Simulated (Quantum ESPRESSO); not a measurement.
# The (111) face of fcc Ca (6-atom slab): surface electronic structure, part 3 of 3

How far below the vacuum do the levels of the (111) face of fcc Ca (6-atom slab) lie, and where along the normal do they sit?

Quantum ESPRESSO 7.5; DFT, PBEsol, plane waves, ultrasoft GBRV pseudopotentials, scalar-relativistic.

So far, work function, upper face (eV): step 4 (planar potential and vacuum level) 2.87.

## Step 5: Bands by layer

The bands are solved at chosen points on the fixed potential, and their plane-wave coefficients give each state's share by layer.

bands.in

```
&control
  calculation = 'bands'
  prefix = 'pes'
  outdir = './tmp'
  pseudo_dir = './pp'
  verbosity = 'high'
/
&system
  ibrav = 0
  nat = 6
  ntyp = 1
  ecutwfc = 40.0
  ecutrho = 200.0
  occupations = 'smearing'
  nbnd = 44
  smearing = 'fd'
  degauss = 0.00367
/
&electrons
  conv_thr = 3.6e-08
  mixing_beta = 0.3
  electron_maxstep = 120
  mixing_mode = 'local-TF'
  diago_full_acc = .true.
/
ATOMIC_SPECIES
Ca 40.0780 ca_pbesol_v1.uspp.F.UPF
CELL_PARAMETERS angstrom
 3.951595350 0.000000000 0.000000000
 1.975797670 3.422180360 0.000000000
 0.000000000 0.000000000 32.132318540
ATOMIC_POSITIONS crystal
Ca 1.000000000 0.000000000 0.739652530
Ca 0.333333330 0.333333330 0.646405680
Ca 0.666666670 0.666666670 0.550205900
Ca 1.000000000 0.000000000 0.449794100
Ca 0.333333330 0.333333330 0.353594320
Ca 0.666666670 0.666666670 0.260347470
K_POINTS crystal
48
 -0.33333333 0.33333333 0.00000000 1
 -0.36666667 0.31666667 0.00000000 1
 -0.40000000 0.30000000 0.00000000 1
 -0.43333333 0.28333333 0.00000000 1
 -0.46666667 0.26666667 0.00000000 1
 0.50000000 0.25000000 0.00000000 1
 ! [... 40 more points ...]
 -0.36666667 0.26666667 0.00000000 1
 -0.35000000 0.30000000 0.00000000 1
```

Started as:

```
$ OMP_NUM_THREADS=1 mpirun -n 4 pw.x -nk 4 -in bands.in > bands.out
```

Log:

```text
[banner, memory and clock lines left out]
Program PWSCF v.7.5 starts

          URL

     Atomic positions and unit cell read from directory:
     ./tmp/pes.save/

     Message from routine setup:
     using ibrav=0 with symmetry is DISCOURAGED, use correct ibrav instead

     G-vector sticks info

     bravais-lattice index     =            0
     lattice parameter (alat)  =       7.4674  a.u.
     unit-cell volume          =    2932.3380 (a.u.)^3
     number of atoms/cell      =            6
     number of atomic types    =            1
     number of electrons       =        60.00
     number of Kohn-Sham states=           44
     kinetic-energy cutoff     =      40.0000  Ry
     charge density cutoff     =     200.0000  Ry
     Exchange-correlation= SLA  PW   PSX  PSC
                           (   1   4  10   8   0   0   0)

     celldm(1)=   7.467433  celldm(2)=   0.000000  celldm(3)=   0.000000
     celldm(4)=   0.000000  celldm(5)=   0.000000  celldm(6)=   0.000000

     crystal axes: (cart. coord. in units of alat)
               a(1) = (   1.000000   0.000000   0.000000 )
               a(2) = (   0.500000   0.866025   0.000000 )
               a(3) = (   0.000000   0.000000   8.131480 )

     reciprocal axes: (cart. coord. in units 2 pi/alat)
               b(1) = (  1.000000 -0.577351  0.000000 )
               b(2) = (  0.000000  1.154701  0.000000 )
               b(3) = (  0.000000  0.000000  0.122979 )

     PseudoPot. # 1 for Ca read from file:
     ./pp/ca_pbesol_v1.uspp.F.UPF
     Pseudo is Ultrasoft + core correction, Zval = 10.0
     Generated by new atomic code, or converted to UPF format
     Using radial grid of  845 points,  6 beta functions with:
                l(1) =   0
                l(2) =   0
                l(3) =   1
                l(4) =   1
                l(5) =   2
                l(6) =   2
     Q(r) pseudized with  8 coefficients,  rinner =    1.500   1.500   1.500
                                                       1.500   1.500

     atomic species   valence    mass     pseudopotential
     Ca               10.00    40.07800     Ca( 1.00)

     12 Sym. Ops., with inversion, found ( 6 have fractional translation)

                                    s                        frac. trans.

      isym =  1     identity

 cryst.   s( 1) = (     1          0          0      )
                  (     0          1          0      )
                  (     0          0          1      )

 cart.    s( 1) = (  1.0000000 -0.0000000  0.0000000 )
                  (  0.0000000  1.0000000  0.0000000 )
                  (  0.0000000  0.0000000  1.0000000 )

      isym =  2     180 deg rotation - cart. axis [1,0,0]

 cryst.   s( 2) = (     1          0          0      )    f =(  0.3333333 )
                  (     1         -1          0      )       (  0.3333333 )
                  (     0          0         -1      )       (  0.0000000 )

 cart.    s( 2) = (  1.0000000  0.0000000  0.0000000 )    f =(  0.5000000 )
                  (  0.0000000 -1.0000000  0.0000000 )       (  0.2886750 )
                  (  0.0000000  0.0000000 -1.0000000 )       (  0.0000000 )

      isym =  3     120 deg rotation - cryst. axis [0,0,1]

 cryst.   s( 3) = (    -1          1          0      )
                  (    -1          0          0      )
                  (     0          0          1      )

 cart.    s( 3) = ( -0.5000000 -0.8660258  0.0000000 )
                  (  0.8660250 -0.5000000  0.0000000 )
                  (  0.0000000  0.0000000  1.0000000 )

      isym =  4     120 deg rotation - cryst. axis [0,0,-1]

 cryst.   s( 4) = (     0         -1          0      )
                  (     1         -1          0      )
                  (     0          0          1      )

 cart.    s( 4) = ( -0.5000000  0.8660258  0.0000000 )
[...]
isym =  5     180 deg rotation - cryst. axis [0,1,0]

 cryst.   s( 5) = (     0         -1          0      )    f =(  0.3333333 )
                  (    -1          0          0      )       (  0.3333333 )
                  (     0          0         -1      )       (  0.0000000 )

 cart.    s( 5) = ( -0.5000000 -0.8660258  0.0000000 )    f =(  0.5000000 )
                  ( -0.8660250  0.5000000  0.0000000 )       (  0.2886750 )
                  (  0.0000000  0.0000000 -1.0000000 )       (  0.0000000 )

      isym =  6     180 deg rotation - cryst. axis [1,1,0]

 cryst.   s( 6) = (    -1          1          0      )    f =(  0.3333333 )
                  (     0          1          0      )       (  0.3333333 )
                  (     0          0         -1      )       (  0.0000000 )

 cart.    s( 6) = ( -0.5000000  0.8660258  0.0000000 )    f =(  0.5000000 )
[...]
isym =  7     inversion

 cryst.   s( 7) = (    -1          0          0      )    f =(  0.3333333 )
[...]
cart.    s( 7) = ( -1.0000000  0.0000000  0.0000000 )    f =(  0.5000000 )
[...]
isym =  8     inv. 180 deg rotation - cart. axis [1,0,0]

 cryst.   s( 8) = (    -1          0          0      )
[...]
cart.    s( 8) = ( -1.0000000 -0.0000000  0.0000000 )
[...]
isym =  9     inv. 120 deg rotation - cryst. axis [0,0,1]

 cryst.   s( 9) = (     1         -1          0      )    f =(  0.3333333 )
[...]
Band Structure Calculation
     Davidson diagonalization with overlap

     Computing kpt #:     1  of    12 on this pool

     Computing kpt #:     2  of    12 on this pool
     c_bands:  1 eigenvalues not converged

     Computing kpt #:     3  of    12 on this pool
     c_bands:  1 eigenvalues not converged

     Computing kpt #:     4  of    12 on this pool
     c_bands:  1 eigenvalues not converged

     Computing kpt #:     5  of    12 on this pool
     c_bands:  1 eigenvalues not converged

     Computing kpt #:     6  of    12 on this pool
     c_bands:  1 eigenvalues not converged

     Computing kpt #:     7  of    12 on this pool
     c_bands:  1 eigenvalues not converged

     Computing kpt #:     8  of    12 on this pool
     c_bands:  1 eigenvalues not converged

     Computing kpt #:     9  of    12 on this pool
     c_bands:  1 eigenvalues not converged

     Computing kpt #:    10  of    12 on this pool

     Computing kpt #:    11  of    12 on this pool
     c_bands:  1 eigenvalues not converged

     Computing kpt #:    12  of    12 on this pool
     c_bands:  1 eigenvalues not converged

     ethr =  6.00E-11,  avg # of iterations = 96.4

     End of band structure calculation

          k =-0.3333 0.5774 0.0000 ( 12456 PWs)   bands (ev):

   -40.4710 -40.4710 -40.1069 -40.1069 -39.9914 -39.9914 -21.5907 -21.5907
   -21.5232 -21.5232 -21.5213 -21.5213 -21.2037 -21.2037 -21.2014 -21.1839
   -21.1691 -21.1691 -21.0741 -21.0741 -21.0709 -21.0709 -21.0675 -21.0667
     1.5226   1.5415   1.5415   1.6238   1.6465   1.6465   1.9018   1.9753
     1.9753   2.2833   2.2833   2.3367   2.6077   2.7163   2.7163   2.8829
     2.8829   3.0923   3.1336   4.4964

          k =-0.3667 0.5774 0.0000 ( 12472 PWs)   bands (ev):

   -40.4710 -40.4710 -40.1071 -40.1067 -39.9914 -39.9914 -21.5907 -21.5907
   -21.5268 -21.5268 -21.5172 -21.5172 -21.2067 -21.2044 -21.1985 -21.1828
   -21.1700 -21.1677 -21.0771 -21.0762 -21.0683 -21.0674 -21.0673 -21.0666
     1.3152   1.4249   1.6382   1.6385   1.6748   1.7447   1.7800   2.0151
     2.0461   2.1728   2.3837   2.3878   2.5307   2.7503   2.7549   2.8506
     2.8768   3.1258   3.1625   4.4898

          k =-0.4000 0.5774 0.0000 ( 12470 PWs)   bands (ev):

[...]
2.9105   3.2029   3.2310   4.4713

          k =-0.4333 0.5774 0.0000 ( 12466 PWs)   bands (ev):

[...]
2.9796   3.2975   3.3173   4.4424

          k =-0.4667 0.5774 0.0000 ( 12470 PWs)   bands (ev):

[...]
3.0893   3.3998   3.4119   4.4064

          k = 0.5000 0.0000 0.0000 ( 12472 PWs)   bands (ev):

[...]
3.2209   3.5054   3.5109   4.3612

          k = 0.4667-0.0000 0.0000 ( 12493 PWs)   bands (ev):

[...]
3.3553   3.6111   3.6111   4.2990

          k = 0.4333 0.0000 0.0000 ( 12505 PWs)   bands (ev):

[...]
3.4871   3.7096   3.7137   4.2281

          k = 0.4000 0.0000 0.0000 ( 12515 PWs)   bands (ev):

[...]
3.6113   3.8015   3.8092   4.1592

          k = 0.3667-0.0000 0.0000 ( 12553 PWs)   bands (ev):

[...]
3.7205   3.8784   3.8901   4.1188

          k = 0.3333 0.0000 0.0000 ( 12545 PWs)   bands (ev):

[...]
k = 0.3000 0.0000 0.0000 ( 12577 PWs)   bands (ev):

[...]
k = 0.2667-0.0000 0.0000 ( 12597 PWs)   bands (ev):

[...]
k = 0.2333 0.0000 0.0000 ( 12613 PWs)   bands (ev):

[...]
k = 0.2000 0.0000 0.0000 ( 12607 PWs)   bands (ev):

[...]
k = 0.1667-0.0000 0.0000 ( 12599 PWs)   bands (ev):

[...]
k = 0.1333 0.0000 0.0000 ( 12611 PWs)   bands (ev):

[...]
k = 0.1000 0.0000 0.0000 ( 12573 PWs)   bands (ev):

[...]
k = 0.0667-0.0000 0.0000 ( 12533 PWs)   bands (ev):

[...]
k = 0.0333 0.0000 0.0000 ( 12547 PWs)   bands (ev):

[...]
k = 0.0000 0.0000 0.0000 ( 12525 PWs)   bands (ev):

[...]
k = 0.0278-0.0160 0.0000 ( 12545 PWs)   bands (ev):

[...]
k = 0.0556-0.0321 0.0000 ( 12543 PWs)   bands (ev):

[...]
k = 0.0833-0.0481 0.0000 ( 12559 PWs)   bands (ev):

[...]
k = 0.1111-0.0642 0.0000 ( 12585 PWs)   bands (ev):

[...]
k = 0.1389-0.0802 0.0000 ( 12609 PWs)   bands (ev):

[...]
k = 0.3889-0.2245 0.0000 ( 12539 PWs)   bands (ev):

[...]
k = 0.4167-0.2406 0.0000 ( 12513 PWs)   bands (ev):

[...]
k = 0.4444-0.2566 0.0000 ( 12491 PWs)   bands (ev):

[...]
k = 0.4722-0.2726 0.0000 ( 12467 PWs)   bands (ev):

[...]
k = 0.5000-0.2887 0.0000 ( 12466 PWs)   bands (ev):

[...]
k =-0.4833 0.3175 0.0000 ( 12452 PWs)   bands (ev):

[...]
k =-0.4667 0.3464 0.0000 ( 12486 PWs)   bands (ev):

[...]
k =-0.4500 0.3753 0.0000 ( 12460 PWs)   bands (ev):

[...]
k =-0.4333 0.4041 0.0000 ( 12466 PWs)   bands (ev):

[...]
k =-0.4167 0.4330 0.0000 ( 12452 PWs)   bands (ev):

[...]
3.3547   3.4561   3.5092   4.2824

          k =-0.4000 0.4619 0.0000 ( 12472 PWs)   bands (ev):

[...]
3.2373   3.3524   3.4010   4.3476

          k =-0.3833 0.4907 0.0000 ( 12468 PWs)   bands (ev):

[...]
3.1143   3.2610   3.3030   4.4091

          k =-0.3667 0.5196 0.0000 ( 12496 PWs)   bands (ev):

[...]
2.9863   3.1836   3.2217   4.4583

          k =-0.3500 0.5485 0.0000 ( 12478 PWs)   bands (ev):

   -40.4710 -40.4710 -40.1071 -40.1068 -39.9914 -39.9914 -21.5907 -21.5907
   -21.5271 -21.5271 -21.5169 -21.5169 -21.2068 -21.2050 -21.1979 -21.1830
   -21.1696 -21.1679 -21.0774 -21.0765 -21.0680 -21.0676 -21.0669 -21.0667
     1.4198   1.4474   1.5175   1.5668   1.7154   1.7372   1.8438   1.9284
     2.1079   2.2127   2.2665   2.4655   2.5590   2.6631   2.8022   2.8542
     2.8855   3.1216   3.1603   4.4878

     XML data file, pseudopotentials, collected wavefunctions

                                        0.00s GPU  (    1478 calls)
```

It took 95 s on 4 MPI ranks of Intel Xeon 6975P-C (Granite Rapids), shared host.

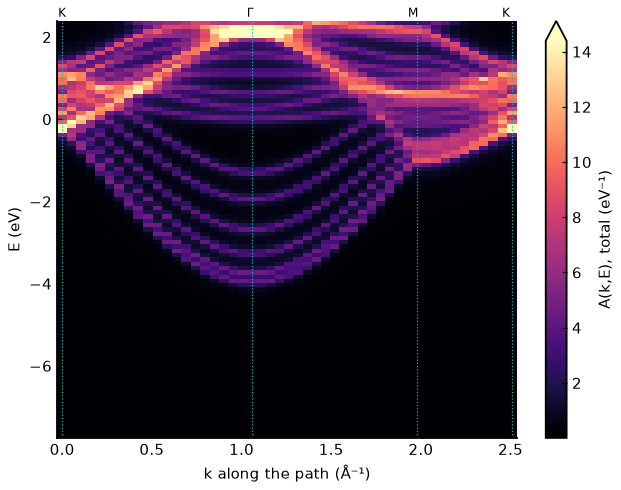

A(k,E), total over k along the path and E. Zero: Fermi level.

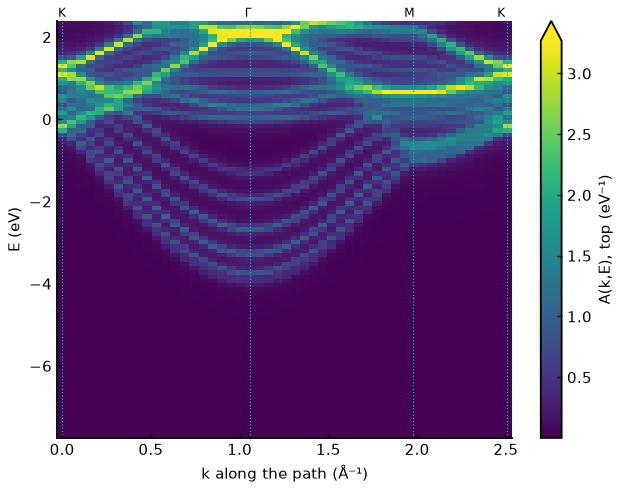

A(k,E), top over k along the path and E. Zero: Fermi level.

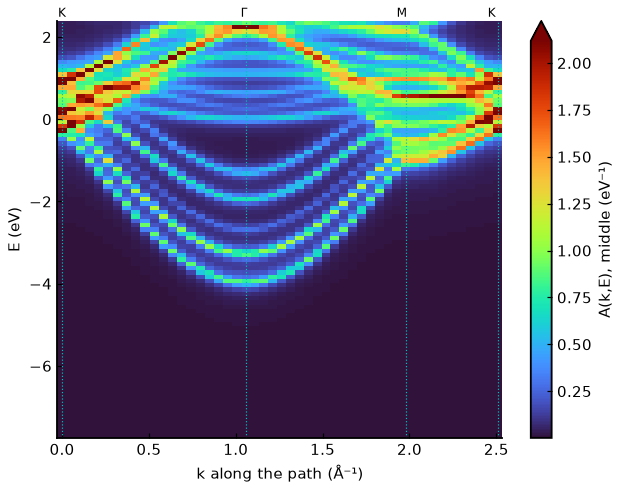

A(k,E), middle over k along the path and E. Zero: Fermi level.

Peaks of A(k,E) at the labelled points: for each region the eleven nearest the zero at most, each over 6 % of that point's highest, and the highest may be left out; weight and spread sum the levels within three half widths or 0.3 eV, so near peaks share levels. Peaks of the spectral function, the first 40 of 82 rows:

```
point  weight on  E (eV)  A (1/eV)  weight near the peak  rms spread of levels (eV)
    K      total   -0.22     17.68                     6                      0.053
    K      total   -0.18     17.76                     7                       0.12
    K      total    0.18     12.26                     3                      0.035
    K      total    0.52     12.52                     3                      0.025
    K      total    0.92     11.77                     5                      0.107
    K      total     1.1     11.01                     7                      0.183
    K      total    1.32     9.002                     4                      0.116
    K        top   -0.16     2.845                 1.115                       0.13
    K        top    0.16     1.832                 0.712                      0.144
    K        top    0.52     1.796                 0.419                      0.027
    K        top    0.94     2.134                 1.079                      0.104
    K        top     1.1     3.195                 1.887                      0.174
    K        top    1.32     3.393                 1.438                      0.115
    K     middle   -0.24     2.492                 0.687                      0.046
    K     middle    0.16      3.38                 1.075                      0.099
    K     middle    0.52     1.142                 0.211                      0.027
    K     middle    0.92     2.931                 1.038                      0.089
    Γ      total   -3.26     4.212                     1                          0
    Γ      total   -2.68     4.128                     1                          0
    Γ      total   -1.94     4.134                     1                          0
    Γ      total   -1.28     4.084                     1                          0
    Γ      total       0     4.443                     2                      0.142
    Γ      total    0.28     4.603                     2                      0.142
    Γ      total    0.62     4.442                     1                          0
    Γ      total    1.12     4.436                     1                          0
    Γ      total    1.58     4.878                     1                          0
    Γ      total    2.08        22                     9                      0.087
    Γ      total    2.24     19.53                     9                      0.087
    Γ        top   -3.74      0.85                 0.275                      0.103
    Γ        top   -3.26     1.013                 0.244                          0
    Γ        top   -2.68     0.949                 0.231                          0
    Γ        top   -1.94     0.793                 0.192                          0
    Γ        top   -1.28     0.544                  0.13                          0
    Γ        top       0      1.09                 0.589                      0.139
    Γ        top    0.28      1.54                 0.589                      0.139
    Γ        top    0.62     1.128                 0.251                          0
    Γ        top    1.12     0.955                 0.212                          0
    Γ        top    1.58     0.971                 0.184                          0
    Γ        top    2.06      7.05                 2.099                      0.068
    Γ     middle   -3.96     0.907                 0.237                      0.053
```

States with weight above 0.08 nearest the zero at K of the zone, within the window kept, -4.0 to 2.3 eV (levels that the program groups as degenerate share a row):

```
E (eV)  weight, total  weight, top  weight, middle
 -0.26           1.00         0.15            0.24
 -0.24           2.00         0.23            0.30
 -0.16           1.00         0.27            0.03
 -0.14           2.00         0.25            0.12
  0.12           1.00         0.21            0.40
  0.19           2.00         0.24            0.56
  0.50           2.00         0.23            0.10
  0.55           1.00         0.18            0.11
  0.82           1.00         0.14            0.28
  0.93           2.00         0.31            0.58
```

States with weight above 0.08 nearest the zero at Γ of the zone, within the window kept, -4.0 to 2.3 eV (levels that the program groups as degenerate share a row):

```
E (eV)  weight, total  weight, top  weight, middle
 -1.95           1.00         0.19            0.17
 -1.29           1.00         0.13            0.15
  0.00           1.00         0.24            0.14
  0.28           1.00         0.35            0.05
  0.63           1.00         0.25            0.12
  1.13           1.00         0.21            0.15
  1.57           1.00         0.18            0.17
  2.06           2.00         0.76            0.07
  2.06           2.00         0.84            0.03
  2.10           1.00         0.14            0.08
```

States with weight above 0.08 nearest the zero at M of the zone, within the window kept, -4.0 to 2.3 eV (levels that the program groups as degenerate share a row):

```
E (eV)  weight, total  weight, top  weight, middle
 -0.73           1.00         0.22            0.12
 -0.62           1.00         0.27            0.06
 -0.52           1.00         0.12            0.28
 -0.13           1.00         0.11            0.26
  0.08           1.00         0.23            0.08
  0.33           1.00         0.22            0.15
  0.50           1.00         0.13            0.10
  0.56           1.00         0.02            0.38
  0.67           1.00         0.44            0.01
  0.67           1.00         0.46            0.00
```

## Step 6: Results

- work function: 2.87 eV
- states held at the top: 0.67 eV at M (44 % on each face); 0.67 eV at M (46 % on each face); 1.31 eV at K (42 % on each face); 1.35 eV at K (39 % on each face)

**Reading.** The Fermi level of the (111) face of fcc Ca (6-atom slab) lies 2.87 eV below the vacuum. 6 levels of weight over 0.3 between −3.0 and 2.3 eV at the labelled points keep to the outer layers (over 36 % in the top region, under 6 % in the middle), as surface states do (in so thin a slab a quantum-well level with a node in the middle can look the same); of these the nearest to the zero is at 0.67 eV (M), an empty state that only inverse or two-photon photoemission would see. Small or evenly spaced maxima in the DOS and spectra can be ripples of the k-mesh or the slab's few quantum-well levels.

[Logs are printed without paths, hosts, clocks, repeated set-up lines and the standing remarks that a program may print on its own settings, such as how far it seeks lower states.]

[Hosts, paths, dates, database ids (printed as entryN), source tags and the programs' standing remarks are cut or masked in the printed files.]

[Maps of the electrostatic potential energy from the unnamed code leave out the sawtooth potential of an applied field or a dipole correction, so their vacuum need not be flat; work functions include it.]
